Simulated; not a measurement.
**Ba$_{2}$YCu$_{4}$O$_{8}$: field-gradient calculation (part 1 of 2)**

System: Ba$_{2}$YCu$_{4}$O$_{8}$ (15 atoms in the cell).
Method: DFT, LDA, plane-wave PAW, default files, scalar-relativistic, frozen cores, no spin polarisation.

It belongs to a series of runs on one base structure; here: functional LDA at the relaxed positions. Figures and captions count atoms from 1; the log counts them from 0 in places.

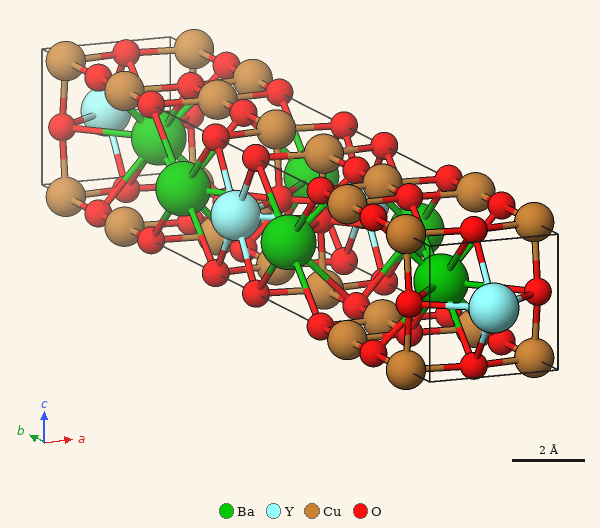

Fig. 1: The structure (ball-and-stick view of the cell 2 times as large as that of the calculation, set on its symmetry axes, seen slightly off an axis).

**Summary**

| quantity | value |
| --- | --- |
| outcome | converged |
| space group (tolerance 0.01 Å) | Cmmm (65) |
| electrons treated | 155 |
| free energy | −45975.4624 eV |
| Fermi energy | 9.359 eV |
| pressure | −10.85 GPa |
| field gradient V_zz (10²¹ V/m²) | Ba 9.78, Ba 9.78, Y −1.65, Cu −4.96, Cu −4.96, Cu 5.93, Cu 5.93, O 11.85 (the first 8 of 15 sites) |
| largest force (length of the vector), held atoms and coordinates included | 0.342 eV/Å |
| hardware | 4 threads of AMD EPYC (Zen 3), 189 GiB of memory available, shared host |
| wall time | 5.6 min (CPU time 20 min) |
| peak memory | 3.5 GiB |

The program warns: the field gradients leave out spin–orbit coupling; the PAW datasets were made with another functional. The run has no spin polarisation, so a magnetic state may lie lower. The cell is under a tension of 10.8 GPa at this level, so it is not at its equilibrium volume.

**Input file**
```yaml
crystal:
  lattice:
    - [1.949802, -13.751889, 0.0]
    - [1.949802, 13.751889, 0.0]
    - [0.0, 0.0, 3.889922]
  atoms:
    - { symbol: Ba, position: [0.3641891487, 0.6358108513, 0.5] }
    - { symbol: Ba, position: [0.6358108513, 0.3641891487, 0.5] }
    - { symbol: "Y", position: [0.5, 0.5, 0.5] }
    - { symbol: Cu, position: [0.0614376275, 0.9385623725, 0.0] }
    - { symbol: Cu, position: [0.9385623725, 0.0614376275, 0.0] }
    - { symbol: Cu, position: [0.2126938086, 0.7873061914, 0.0] }
    - { symbol: Cu, position: [0.7873061914, 0.2126938086, 0.0] }
    - { symbol: O, position: [0.1454638377, 0.8545361623, 0.0] }
    - { symbol: O, position: [0.8545361623, 0.1454638377, 0.0] }
    - { symbol: O, position: [0.5519242268, 0.4480757732, 0.0] }
    - { symbol: O, position: [0.4480757732, 0.5519242268, 0.0] }
    - { symbol: O, position: [0.0521225056, 0.9478774944, 0.5] }
    - { symbol: O, position: [0.9478774944, 0.0521225056, 0.5] }
    - { symbol: O, position: [0.7184568259, 0.2815431741, 0.0] }
    - { symbol: O, position: [0.2815431741, 0.7184568259, 0.0] }
kpoints:
  mp_grid: { grid: [12, 12, 12] }
scf:
  occupations: { method: fermi_dirac, width: 0.05 }
hamiltonian:
  xc: lda
  pseudopotentials: { kind: paw, frozen_core: stored }
output:
  forces: true
  stress: true
  populations: true
  efg: { quadrupole_moments_barn: { Ba: 0.236, Cu: -0.22, O: -0.02558 } }
```

Command:
```bash
dft run input.yaml --threads 4 --pin off --max-ram 8192MiB --backend cpu --events-out ev --progress --plain --runs-dir out
```

**Output**
```
Warning: [file] the record states the generating functional pbe (its physics header spells it `PBE`), which answers neither for hamiltonian.xc's functional nor for the lda family's, and the run keeps its frozen core as the file was made (hamiltonian.pseudopotentials.frozen_core says where one is remade) — results may be inconsistent (PPs are generated against a specific XC)
Warning: [file] the record states the generating functional pbe (its physics header spells it `PBE`), which answers neither for hamiltonian.xc's functional nor for the lda family's, and the run keeps its frozen core as the file was made (hamiltonian.pseudopotentials.frozen_core says where one is remade) — results may be inconsistent (PPs are generated against a specific XC)
Warning: [file] the record states the generating functional pbe (its physics header spells it `PBE`), which answers neither for hamiltonian.xc's functional nor for the lda family's, and the run keeps its frozen core as the file was made (hamiltonian.pseudopotentials.frozen_core says where one is remade) — results may be inconsistent (PPs are generated against a specific XC)
Warning: [file] the record states the generating functional pbe (its physics header spells it `PBE`), which answers neither for hamiltonian.xc's functional nor for the lda family's, and the run keeps its frozen core as the file was made (hamiltonian.pseudopotentials.frozen_core says where one is remade) — results may be inconsistent (PPs are generated against a specific XC)
basis.fft_grid_basis auto: the FFT boxes are laid along the combinations [[1, 1, 0], [0, 1, 0], [0, 0, 1]] of the cell's own vectors, 3.900, 13.889 and 3.890 Å long. The dense box has 27×96×27 points. Along the cell's own vectors, as sized, it would have 96×96×27, 3.56 times as many. Of the 8 symmetry operations that the crystal satisfies within crystal.symmetry.tolerance (time reversal apart; of a slab, those that keep its plane) the dense box along the cell's own vectors carries 8, and the one as laid loses 4 of those. basis.fft_grid_basis: typed keeps the cell's own vectors: state it where this run's energies or levels are differenced outside the engine with another run's, or held beside a run that keeps those vectors.
Y, Ba: output.efg is read without spin–orbit coupling, which moves field gradients at and beside such atoms by some per cent and up to a factor of two; PAW files take it under magnetization.noncollinear and magnetization.spin_orbit
Engine: dft, x86_64-unknown-linux-gnu
Pseudopotentials: kind: paw
Pseudopotential: Ba, paw, valence charge 10, recommended cutoff 420 eV (normal), Ba.paw
Pseudopotential: Y, paw, valence charge 11, recommended cutoff 420 eV (normal), Y.paw
Pseudopotential: Cu, paw, valence charge 19, recommended cutoff 420 eV (normal), Cu.paw
Pseudopotential: O, paw, valence charge 6, recommended cutoff 420 eV (normal), O.paw
Functional definition: SPW92
  exchange = slater_x
  correlation = pw_c
Crystal: 15 atoms, lattice volume = 208.605 Å³
Basis set: ecut = 420 eV, 4099 PW (Γ), FFT grids on a1+a2, a2, a3
Bands: 93, of which v1, the nominal top of the filled ones, is band 78 counted from 1 (77 counted from 0)
Symmetry: 8 space group operations
Space group: Cmmm (ITA 65), of the structure as read, at distance tolerance 5.9e-5 Å
k-points: 301 of 1728
Non-local potential: Ba, projectors of the file, l = 0: 3, l = 1: 2, l = 2: 2, l = 3: 2
Non-local potential: Y, projectors of the file, l = 0: 3, l = 1: 2, l = 2: 2, l = 3: 1
Non-local potential: Cu, projectors of the file, l = 0: 3, l = 1: 2, l = 2: 3, l = 3: 1
Non-local potential: O, projectors of the file, l = 0: 2, l = 1: 2, l = 2: 1
PAW form: soft (Blöchl's): semilocal exchange-correlation on the pseudo side does not see the compensation charge
PAW frozen core: Ba, as the file was generated: the input asks for it (`frozen_core: stored`)
PAW frozen core: Y, as the file was generated: the input asks for it (`frozen_core: stored`)
PAW frozen core: Cu, as the file was generated: the input asks for it (`frozen_core: stored`)
PAW frozen core: O, as the file was generated: the input asks for it (`frozen_core: stored`)
PAW one-centre angular grid: Ba, 194 points (default); XC on 64 Gauss nodes
PAW one-centre angular grid: Y, 590 points (default); XC on 64 Gauss nodes
PAW one-centre angular grid: Cu, 590 points (default); XC on 64 Gauss nodes
PAW one-centre angular grid: O, 110 points (default); XC on 64 Gauss nodes
Initial density: superposition of atomic densities (neutral atoms: chi_scale 0, normalization atom), corrected by the library's trained network
Initial wavefunctions: pseudopotential atomic-orbital guess
Functional: x = slater, c = lda
SCF iter   1: F=—  HF=-45975.623747 eV  |F-HF|=—  |Δ(HF+E_count)|=         —  Δρ=1.89e-2  dr2=5.99e-1  ethr=1.77e-3  ⟨swp⟩=5.2  Hψ=114909  notcnv=0  defer=1073
preconditioner: auto → LDOS  [metal: Δε(μ)=0.000 eV  Ē_g=11.912 eV  σ=0.050 eV  W_gap=0.00  n_scr=68 (ndim 8)  ℏωp=28.3 eV  f_vac=0.059  D(μ)=3.49/eV (n_scr^D=16)  β→1.0]
SCF iter   2: F=—  HF=-45975.926186 eV  |F-HF|=—  |Δ(HF+E_count)|=   3.02e-1  Δρ=3.32e-2  dr2=1.49e0  ethr=3.87e-4  ⟨swp⟩=3.0  Hψ=59825  notcnv=0  defer=2452  recentre
SCF iter   3: F=—  HF=-45975.466986 eV  |F-HF|=—  |Δ(HF+E_count)|=   4.59e-1  Δρ=3.04e-3  dr2=1.62e-2  ethr=3.87e-4  ⟨swp⟩=3.0  Hψ=53662  notcnv=0  defer=2452
SCF iter   4: F=—  HF=-45975.462868 eV  |F-HF|=—  |Δ(HF+E_count)|=   4.12e-3  Δρ=1.91e-3  dr2=6.75e-3  ethr=1.05e-5  ⟨swp⟩=2.9  Hψ=58044  notcnv=0  defer=2409
SCF iter   5: F=—  HF=-45975.462028 eV  |F-HF|=—  |Δ(HF+E_count)|=   8.40e-4  Δρ=3.50e-4  dr2=1.17e-4  ethr=4.36e-6  ⟨swp⟩=2.0  Hψ=47823  notcnv=0  defer=2409
SCF iter   6: F=—  HF=-45975.462000 eV  |F-HF|=—  |Δ(HF+E_count)|=   2.79e-5  Δρ=1.11e-4  dr2=1.22e-5  ethr=7.52e-8  ⟨swp⟩=2.5  Hψ=50528  notcnv=0  defer=2409
SCF iter   7: F=—  HF=-45975.462380 eV  |F-HF|=—  |Δ(HF+E_count)|=   3.80e-4  Δρ=7.05e-5  dr2=7.26e-6  ethr=7.86e-9  ⟨swp⟩=2.1  Hψ=48745  notcnv=0  defer=2409
SCF iter   8: F=—  HF=-45975.462381 eV  |F-HF|=—  |Δ(HF+E_count)|=   4.12e-7  Δρ=6.36e-5  dr2=6.79e-6  ethr=4.68e-9  ⟨swp⟩=1.1  Hψ=25605  notcnv=0  defer=2409
SCF iter   9: F=—  HF=-45975.462380 eV  |F-HF|=—  |Δ(HF+E_count)|=   4.95e-7  Δρ=2.30e-5  dr2=8.68e-7  ethr=4.38e-9  ⟨swp⟩=1.3  Hψ=25812  notcnv=0  defer=2409
SCF iter  10: F=-45975.462380 eV  HF=-45975.462380 eV  |F-HF|=2.93e-8  |Δ(HF+E_count)|=   1.13e-7  Δρ=5.49e-6  dr2=3.84e-8  ethr=6.45e-11  ⟨swp⟩=11.5  Hψ=163850  notcnv=0
SCF 1 converged in 10 iterations: F = -45975.462380 eV  dr2 = 3.84e-8
  greatest PAW one-centre occupation: 1.000 electrons in one spin orbital (limit 2), on the Cu atom at site 4 (counted from 0), in its partial waves of l = 0
```

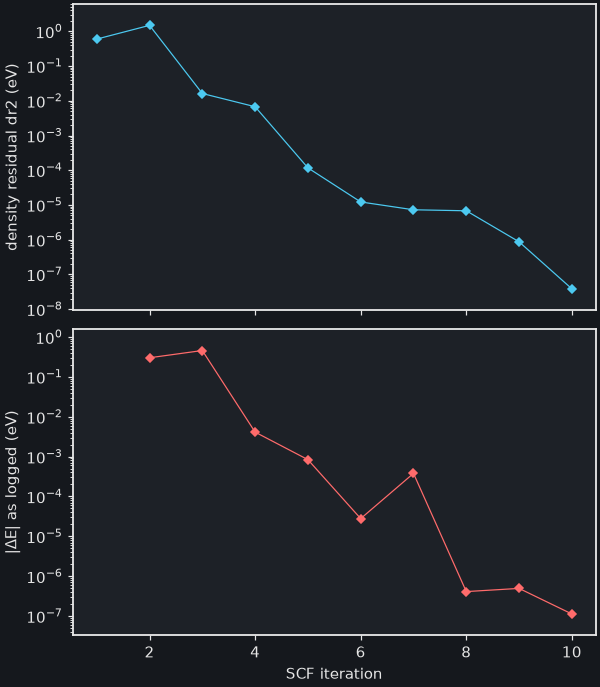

Fig. 2: Convergence of the self-consistent field: density residual dr2 and size of the energy change against the SCF iteration. The residual comes down, with one marked jump up, by a factor of about 2.5, at step 2.

```
SCF converged after 10 iterations
Free energy (F): -45975.462380 eV
Harris-Foulkes:  -45975.462380 eV  (|F-HF|=2.93e-8)
Internal energy: -45975.431775 eV  (E = F + TS)
E sigma→0 (E₀):  -45975.447077 eV
Entropy (-TS):   -0.030605 eV (-2.040 meV/atom)
Fermi energy:    9.359140 eV
--- Per-component energies (eV) ---
  E_band       = -2047.623905
  E_kinetic    = 3214.425501
  E_local      = -26936.621650  (includes V_loc(G=0)·N_el)
  E_nonlocal   = 2094.347265
  E_hartree    = 11728.215307
  E_xc         = -1439.591370
  E_vxc        = -1675.265991  (∫ρ·V_xc dr)
  E_paw        = -20369.787857  (= ΣΔE_a)
  E_vpaw       = -2200.940236  (= ΣTr[D̂ρ^β])
  E_aug_tail   = 0.020956  (compensation charges beyond the density's cutoff)
  E_ewald      = -14266.439927
  E_smearing   = -0.030605  (= −TS)
  E_closure    = -0.000000  (closes the sum)
  Σ components = -45975.462380   (vs F -45975.462380, Δ=0.00e0)
--- Forces (eV/Å), atoms counted from 1 ---
  atom   1  Ba     0.00000000    -0.08165506     0.00000000
  atom   2  Ba     0.00000000     0.08165506     0.00000000
  atom   3  Y     -0.00000000     0.00000000     0.00000000
  atom   4  Cu     0.00000000    -0.01286203     0.00000000
  atom   5  Cu     0.00000000     0.01286203     0.00000000
  atom   6  Cu     0.00000000     0.02011030     0.00000000
  atom   7  Cu     0.00000000    -0.02011030     0.00000000
  atom   8  O      0.00000000    -0.34003700     0.00000000
  atom   9  O      0.00000000     0.34003700     0.00000000
  atom  10  O      0.00000000     0.04548815     0.00000000
  atom  11  O      0.00000000    -0.04548815     0.00000000
  atom  12  O      0.00000000     0.04288955     0.00000000
  atom  13  O      0.00000000    -0.04288955     0.00000000
  atom  14  O      0.00000000    -0.34237194     0.00000000
  atom  15  O      0.00000000     0.34237194     0.00000000
  max |Σ_I F_I| component: 5.55e-17 eV/Å
--- Stress (GPa, compression-positive) ---
      -12.405086       0.000000       0.000000
        0.000000     -10.577227       0.000000
        0.000000       0.000000      -9.555911
  P = ⅓ Tr σ = -10.8461 GPa (-108.461 kbar)
```
